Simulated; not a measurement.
# X-ray emission from the valence band of KB₃H₈

KB₃H₈ (space group Cmcm, No. 63); a = 7.426 Å, b = 8.081 Å and c = 8.196 Å. A PBEsol calculation by the program (a plane-wave cutoff of 420 eV and 6 × 6 × 4 k-points); the density of states was taken on 10 × 10 × 6 k-points. Each emission line was made from the density of states around the emitting atom, broadened by 0.8 eV (Gaussian, full width), by the core hole's lifetime and by 0.03 eV more for each eV of depth, for the lifetime of the hole that is left in the band, without transition matrix elements; energies count from the valence-band top, not from the core level.

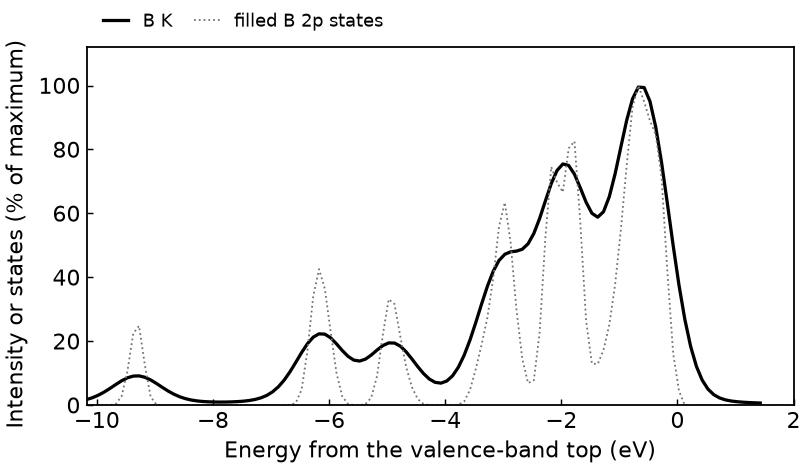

Maxima of at least 15 % of a line's height: B K at −6.1 eV (22 %), −4.9 eV (20 %), −1.9 eV (76 %) and −0.6 eV (100 %). Each line shows only some of the states around its own atom: B K the p states of B.

Cost of the run (SCF, bands and DOS, PBEsol, KB3H8, 24 atoms, k-mesh 6×6×4, cutoff 420 eV, dense mesh 10×10×6): 96 s of wall time on 2 threads of Arm Neoverse V1, shared host.
